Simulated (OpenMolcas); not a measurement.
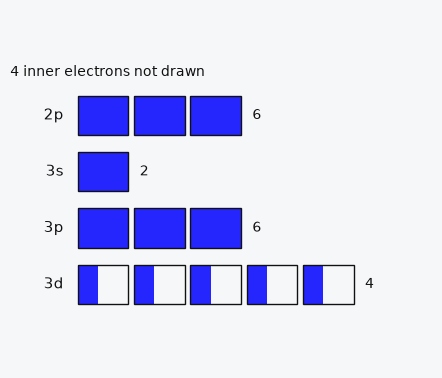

The outer shells of the leading configuration of the lowest level: a box for each of the 2l + 1 orbitals, shaded by the share of the shell that is filled, with the electron count at the right.

# Mn³⁺: multiconfigurational calculation (part 1 of 2)

System: Mn³⁺, among 2 point charges of −1.5 e at 1.9 Å, linear (D∞h), whose field is part of the energies.
Method: state-averaged CASSCF, active space 4 electrons in the shell 3d, basis ANO-RCC-VDZP, DKH2 scalar Hamiltonian, spin-orbit coupling by RASSI with atomic mean-field integrals (OpenMolcas).

### Key numbers

| quantity | value |
| --- | --- |
| outcome | converged |
| energy of the lowest spin-free term | −1157.94109 hartree |
| energy of the lowest spin-orbit level | −1157.94141 hartree |
| largest spread among components of a term | 0.0 cm⁻¹ |
| hardware | 1 thread of Arm Neoverse V1, 24 GiB of memory available, shared host |
| wall time | 24 s |

### Remarks

Without dynamic correlation the splittings between terms come out too large, often by 20 to 50 %. Caveats: point charges lack covalency, field too small at true ligand charges; small active space favours high spin, ground spin may be wrong.

### Input
```
&GATEWAY
Coord
1

Mn 0.0 0.0 0.0
Basis=ANO-RCC-VDZP
Group=XYZ
NoMove
AngMom=0.0 0.0 0.0
AMFI
XField
1 Angstrom 0
0.000000 0.000000 1.900000 -1.500000
&SEWARD
&RASSCF
FileOrb=start.orb
Symmetry=1
Spin=5
nActEl=4 0 0
Inactive=3 6
Ras2=5 0
CIRoot=5 5 1
SDav=5
CIMx=300
Iter=120 100
PrWF=0.3
OrbListing=Nothing
MaxOrb=0
>>> COPY $Project.JobIph JOB001
&RASSCF
FileOrb=start.orb
Symmetry=1
Spin=3
nActEl=4 0 0
Inactive=3 6
Ras2=5 0
CIRoot=45 45 1
SDav=45
CIMx=300
Iter=120 100
PrWF=0.3
OrbListing=Nothing
MaxOrb=0
>>> COPY $Project.JobIph JOB002
&RASSCF
FileOrb=start.orb
Symmetry=1
Spin=1
nActEl=4 0 0
Inactive=3 6
Ras2=5 0
CIRoot=50 50 1
SDav=50
CIMx=300
Iter=120 100
PrWF=0.3
OrbListing=Nothing
MaxOrb=0
>>> COPY $Project.JobIph JOB003
&RASSI
NrOfJobIphs=3 5 45 50
1 2 3 4 5
1 2 3 4 5 6 7 8 9 10 11 12 13 14 15 16 17 18 19 20 21 22 23 24 25 26 27
28 29 30 31 32 33 34 35 36 37 38 39 40 41 42 43 44 45
1 2 3 4 5 6 7 8 9 10 11 12 13 14 15 16 17 18 19 20 21 22 23 24 25 26 27
28 29 30 31 32 33 34 35 36 37 38 39 40 41 42 43 44 45 46 47 48 49 50
IphNames
JOB001
JOB002
JOB003
EJob
SpinOrbit
DIPRint=1.0
SOCoupling=1000.0
Subsets=2
Property=9
'ANGMOM' 1 'ANGMOM' 2 'ANGMOM' 3 'MLTPL  1' 1 'MLTPL  1' 2 'MLTPL  1' 3
'AMFI' 1 'AMFI' 2 'AMFI' 3
SOProperty=3
'ANGMOM' 1 'ANGMOM' 2 'ANGMOM' 3
```

The file start.orb holds starting orbitals from an earlier step. A driver script formed the levels outside the program, from RASSI's spin-orbit matrix and the active-space energies, averaged over the components of each term or state.

Launched with:
```bash
OMP_NUM_THREADS=1 MOLCAS_MEM=1689 MOLCAS_PROJECT=a pymolcas a.inp > a.log  # once for each step of the input, in one work folder
```

### Output (extracts)
```
--- SEWARD ---
Basis set label: MN.ANO-RCC...5S4P2D1F.

      Electronic valence basis set:
      ------------------
      Associated Effective Charge  25.000000 au
      Associated Actual Charge     25.000000 au
      Nuclear Model: Point charge

      Shell  nPrim  nBasis  Cartesian Spherical Contaminant
         s      21       5        X
         p      15       4        X
         d      10       2                 X
         f       6       1                 X
                  Relativistic Douglas-Kroll-Hess integrals:
                    - DKH order of Hamiltonian: 2
                    - DKH order of Properties : 0
                  Atomic mean-field integrals
--- RASSCF ---
Wave function specifications:
      -----------------------------

      Number of closed shell electrons          18
      Number of electrons in active shells       4
      Max number of holes in RAS1 space          0
      Max nr of electrons in RAS3 space          0
      Number of inactive orbitals                9
      Number of active orbitals                  5
      Number of secondary orbitals              20
      Spin quantum number                      2.0
      State symmetry                             1
Orbital specifications:
      -----------------------

      Symmetry species                           1   2
                                                ag  au
      Frozen orbitals                            0   0
      Inactive orbitals                          3   6
      Active orbitals                            5   0
      RAS1 orbitals                              0   0
      RAS2 orbitals                              5   0
      RAS3 orbitals                              0   0
      Secondary orbitals                         7  13
      Deleted orbitals                           0   0
      Number of basis functions                 15  19
      Number of CSFs                             5
      Number of root(s) required                 5
      Iter CI   SX   CI       RASSCF       Energy    max ROT     max BLB   max BLB  Level Ln srch  Step   QN
          iter iter root      energy       change     param      element    value   shift minimum  type update
 Nr of preliminary CI iterations:   1
      Total energies have been shifted. Add                -1000.00 au
        1   1    7    0  -157.72874191    0.00E+00  -1.87E-01*   6  12 2 -3.63E-01*  0.00   0.00    SX    NO
        2   1    7    0  -157.88884959   -1.60E-01*  6.48E-02    4  10 2  2.32E-01*  0.18   0.00    SX    NO
        3   1    6    0  -157.91011486   -2.13E-02* -3.62E-02    6  12 2 -8.34E-02*  0.04   0.00    SX    NO
        4   1    6    0  -157.91398906   -3.87E-03*  2.08E-02    4  10 2  4.92E-02*  0.11   0.00    SX    NO
        5   1    6    0  -157.91535749   -1.37E-03*  8.34E-03    6  12 2 -2.68E-02*  0.07   0.65    QN   YES
        6   1    5    0  -157.91594936   -5.92E-04* -5.22E-04    6  12 2 -7.86E-04*  0.08   1.02    QN   YES
        7   1    4    0  -157.91594976   -3.95E-07*  2.03E-04    6  10 1 -1.24E-04*  0.08   0.81    QN   YES
        8   1    4    0  -157.91594980   -3.97E-08* -1.31E-05    4  10 2  1.65E-05   0.08   0.94    QN   YES
        9   1    2    0  -157.91594980   -4.35E-10   4.88E-07    6  12 2 -2.93E-06   0.08   0.96    QN   YES
      Convergence after  9 iterations
       10   1    2    0  -157.91594980   -3.41E-12   4.88E-07    6  12 2 -2.94E-07   0.08   0.96    QN   YES
      Natural orbitals and occupation numbers for root  1
      sym 1:   1.000000   1.000000  -0.000000   1.000000   1.000000
      Natural orbitals and occupation numbers for root  2
      sym 1:   1.000000  -0.000000   1.000000   1.000000   1.000000
      Natural orbitals and occupation numbers for root  3
      sym 1:   1.000000   1.000000   1.000000   0.000000   1.000000
::    RASSCF root number  1 Total energy:  -1157.94108696
::    RASSCF root number  2 Total energy:  -1157.92484572
::    RASSCF root number  3 Total energy:  -1157.92484572
::    RASSCF root number  4 Total energy:  -1157.89448530
::    RASSCF root number  5 Total energy:  -1157.89448530
--- RASSCF ---
Wave function specifications:
      -----------------------------

      Number of closed shell electrons          18
      Number of electrons in active shells       4
      Max number of holes in RAS1 space          0
      Max nr of electrons in RAS3 space          0
      Number of inactive orbitals                9
      Number of active orbitals                  5
      Number of secondary orbitals              20
      Spin quantum number                      1.0
      State symmetry                             1
Orbital specifications:
      -----------------------

      Symmetry species                           1   2
                                                ag  au
      Frozen orbitals                            0   0
      Inactive orbitals                          3   6
      Active orbitals                            5   0
      RAS1 orbitals                              0   0
      RAS2 orbitals                              5   0
      RAS3 orbitals                              0   0
      Secondary orbitals                         7  13
      Deleted orbitals                           0   0
      Number of basis functions                 15  19
      Number of CSFs                            45
      Number of root(s) required                45
      Iter CI   SX   CI       RASSCF       Energy    max ROT     max BLB   max BLB  Level Ln srch  Step   QN
          iter iter root      energy       change     param      element    value   shift minimum  type update
 Nr of preliminary CI iterations:   1
      Total energies have been shifted. Add                -1000.00 au
        1   1    7    0  -157.75227271    0.00E+00  -1.73E-02    8  15 1 -1.74E-02*  0.07   0.00    SX    NO
        2   1    6    0  -157.75329477   -1.02E-03*  6.86E-03    6  12 2 -2.10E-02*  0.04   0.00    SX    NO
        3   1    6    0  -157.75345952   -1.65E-04* -4.60E-03    6  12 2  9.55E-03*  0.06   0.00    SX    NO
        4   1    6    0  -157.75351589   -5.64E-05*  2.65E-03    6  12 2 -6.09E-03*  0.05   0.00    SX    NO
        5   1    6    0  -157.75353540   -1.95E-05* -9.92E-04    6  12 2  3.57E-03*  0.05   0.63    QN   YES
        6   1    4    0  -157.75354630   -1.09E-05* -8.54E-06    4  11 2  1.74E-05   0.05   1.01    QN   YES
        7   1    3    0  -157.75354630   -5.48E-10  -2.05E-06    6  12 2 -1.79E-06   0.05   0.98    QN   YES
      Convergence after  7 iterations
        8   1    3    0  -157.75354630   -3.64E-12  -2.05E-06    6  10 1 -3.17E-07   0.05   0.98    QN   YES
      Natural orbitals and occupation numbers for root  1
      sym 1:   0.971829   1.000000   1.000000   0.056343   0.971829
      Natural orbitals and occupation numbers for root  2
      sym 1:   0.971829   1.000000   1.000000   0.056343   0.971829
      Natural orbitals and occupation numbers for root  3
      sym 1:   1.082352   0.786690   0.786690   0.261917   1.082352
::    RASSCF root number  1 Total energy:  -1157.82833047
::    RASSCF root number  2 Total energy:  -1157.82833047
::    RASSCF root number  3 Total energy:  -1157.82602638
::    RASSCF root number  4 Total energy:  -1157.82602638
::    RASSCF root number  5 Total energy:  -1157.82036973
::    RASSCF root number  6 Total energy:  -1157.82036973
::    RASSCF root number  7 Total energy:  -1157.81776469
::    RASSCF root number  8 Total energy:  -1157.81776469
::    RASSCF root number  9 Total energy:  -1157.81344725
::    RASSCF root number 10 Total energy:  -1157.81144309
::    RASSCF root number 11 Total energy:  -1157.81144309
::    RASSCF root number 12 Total energy:  -1157.81002309
::    RASSCF root number 13 Total energy:  -1157.81002309
::    RASSCF root number 14 Total energy:  -1157.80858724
::    RASSCF root number 15 Total energy:  -1157.80858724
::    RASSCF root number 16 Total energy:  -1157.80238865
::    RASSCF root number 17 Total energy:  -1157.79855328
::    RASSCF root number 18 Total energy:  -1157.79855328
::    RASSCF root number 19 Total energy:  -1157.79779823
::    RASSCF root number 20 Total energy:  -1157.79611882
::    RASSCF root number 21 Total energy:  -1157.79611882
::    RASSCF root number 22 Total energy:  -1157.78369228
::    RASSCF root number 23 Total energy:  -1157.78369228
::    RASSCF root number 24 Total energy:  -1157.78276118
::    RASSCF root number 25 Total energy:  -1157.77047154
::    RASSCF root number 26 Total energy:  -1157.77047154
::    RASSCF root number 27 Total energy:  -1157.76708639
::    RASSCF root number 28 Total energy:  -1157.76708639
::    RASSCF root number 29 Total energy:  -1157.76647345
::    RASSCF root number 30 Total energy:  -1157.76647345
--- RASSCF ---
Wave function specifications:
      -----------------------------

      Number of closed shell electrons          18
      Number of electrons in active shells       4
      Max number of holes in RAS1 space          0
      Max nr of electrons in RAS3 space          0
      Number of inactive orbitals                9
      Number of active orbitals                  5
      Number of secondary orbitals              20
      Spin quantum number                      0.0
      State symmetry                             1
Orbital specifications:
      -----------------------

      Symmetry species                           1   2
                                                ag  au
      Frozen orbitals                            0   0
      Inactive orbitals                          3   6
      Active orbitals                            5   0
      RAS1 orbitals                              0   0
      RAS2 orbitals                              5   0
      RAS3 orbitals                              0   0
      Secondary orbitals                         7  13
      Deleted orbitals                           0   0
      Number of basis functions                 15  19
      Number of CSFs                            50
      Number of root(s) required                50
      Iter CI   SX   CI       RASSCF       Energy    max ROT     max BLB   max BLB  Level Ln srch  Step   QN
          iter iter root      energy       change     param      element    value   shift minimum  type update
 Nr of preliminary CI iterations:   1
      Total energies have been shifted. Add                -1000.00 au
        1   1    6    0  -157.67298489    0.00E+00  -7.52E-03    4  11 1 -7.52E-03*  0.05   0.00    SX    NO
        2   1    6    0  -157.67323997   -2.55E-04*  3.19E-03    6  12 2 -1.08E-02*  0.04   0.00    SX    NO
        3   1    6    0  -157.67328350   -4.35E-05*  2.14E-03    6  12 2  5.04E-03*  0.04   0.00    SX    NO
        4   1    6    0  -157.67329873   -1.52E-05* -1.26E-03    6  12 2 -3.26E-03*  0.04   0.00    SX    NO
        5   1    5    0  -157.67330422   -5.49E-06* -4.77E-04    6  12 2  1.94E-03*  0.04   0.62    QN   YES
        6   1    4    0  -157.67330742   -3.20E-06*  2.22E-06    4  11 2  3.42E-06   0.04   1.00    QN   YES
        7   1    2    0  -157.67330742   -5.37E-11  -2.12E-07    6  12 2 -6.44E-07   0.04   1.02    QN   YES
      Convergence after  7 iterations
        8   1    2    0  -157.67330742    9.09E-13  -2.12E-07    6  12 2 -6.49E-08   0.04   1.02    QN   YES
      Natural orbitals and occupation numbers for root  1
      sym 1:   0.000000   1.000000   1.000000   1.000000   1.000000
      Natural orbitals and occupation numbers for root  2
      sym 1:   0.000000   1.000000   1.000000   1.000000   1.000000
      Natural orbitals and occupation numbers for root  3
      sym 1:   0.224484   1.025779   1.025779   0.861979   0.861979
::    RASSCF root number  1 Total energy:  -1157.78241650
::    RASSCF root number  2 Total energy:  -1157.78241650
::    RASSCF root number  3 Total energy:  -1157.76885870
::    RASSCF root number  4 Total energy:  -1157.76697952
::    RASSCF root number  5 Total energy:  -1157.76697952
::    RASSCF root number  6 Total energy:  -1157.76602787
::    RASSCF root number  7 Total energy:  -1157.76602787
::    RASSCF root number  8 Total energy:  -1157.76281191
::    RASSCF root number  9 Total energy:  -1157.76281191
::    RASSCF root number 10 Total energy:  -1157.75803512
::    RASSCF root number 11 Total energy:  -1157.75803512
::    RASSCF root number 12 Total energy:  -1157.75554109
::    RASSCF root number 13 Total energy:  -1157.75554109
::    RASSCF root number 14 Total energy:  -1157.75203408
::    RASSCF root number 15 Total energy:  -1157.75203408
::    RASSCF root number 16 Total energy:  -1157.74809108
::    RASSCF root number 17 Total energy:  -1157.74809108
::    RASSCF root number 18 Total energy:  -1157.74503997
::    RASSCF root number 19 Total energy:  -1157.74366313
::    RASSCF root number 20 Total energy:  -1157.74366313
::    RASSCF root number 21 Total energy:  -1157.73710356
::    RASSCF root number 22 Total energy:  -1157.73710356
::    RASSCF root number 23 Total energy:  -1157.73269430
::    RASSCF root number 24 Total energy:  -1157.73269430
::    RASSCF root number 25 Total energy:  -1157.72936642
::    RASSCF root number 26 Total energy:  -1157.70829421
::    RASSCF root number 27 Total energy:  -1157.70829421
::    RASSCF root number 28 Total energy:  -1157.70380166
::    RASSCF root number 29 Total energy:  -1157.70380166
::    RASSCF root number 30 Total energy:  -1157.68611534
```

(Continued in part 2.)
